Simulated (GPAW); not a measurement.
# The band structure of CaS

Oldhamite (CaS), cubic, space group Fm3̄m (No. 225), a = 5.686 Å. The plot shows bands calculated in GPAW with the LDA functional (a plane-wave cutoff of 450 eV). Dots are the computed points. Zero is the top of the valence band.

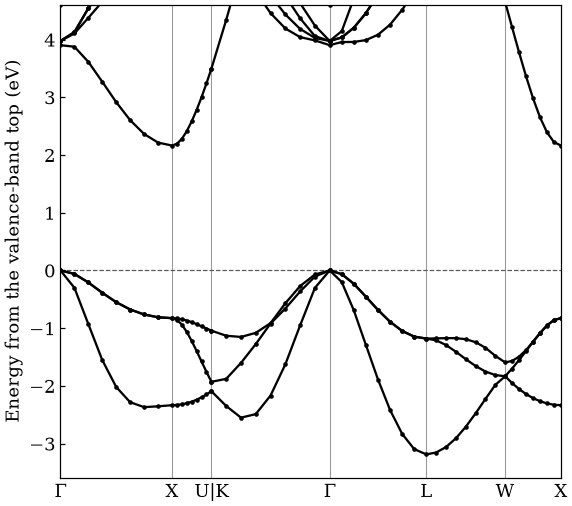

Along this path the valence-band top lies at Γ and the conduction-band bottom at X. That makes an indirect gap of 2.16 eV. Vertical transitions start at 2.99 eV, at X. The top valence bands (3 of them) reach down to −3.2 eV. LDA as a rule gives too small a gap, so the measured one is probably larger.

| point | highest filled (eV) | lowest empty (eV) | difference (eV) |
| --- | --- | --- | --- |
| Γ | 0.00 | 3.90 | 3.90 |
| X | −0.83 | 2.16 | 2.99 |
| U | −1.04 | 3.50 | 4.54 |
| K | −1.04 | 3.50 | 4.54 |
| L | −1.18 | 5.01 | 6.19 |
| W | −1.59 | 4.65 | 6.24 |

Some of these levels lie outside the frame of the plot.

Measured cost of this study's runs, whether or not they are used above (GPAW, LDA, CaS, 2 atoms, cutoff 450 eV), all on 4 MPI ranks of Arm Neoverse V1, shared host:

| run | k-mesh | wall time |
| --- | --- | --- |
| SCF | 8×8×8 | 4.6 s |
| bands | – | 5.1 s |

Each time is that of one step. Some steps read the files of earlier runs, which need not all be listed here.
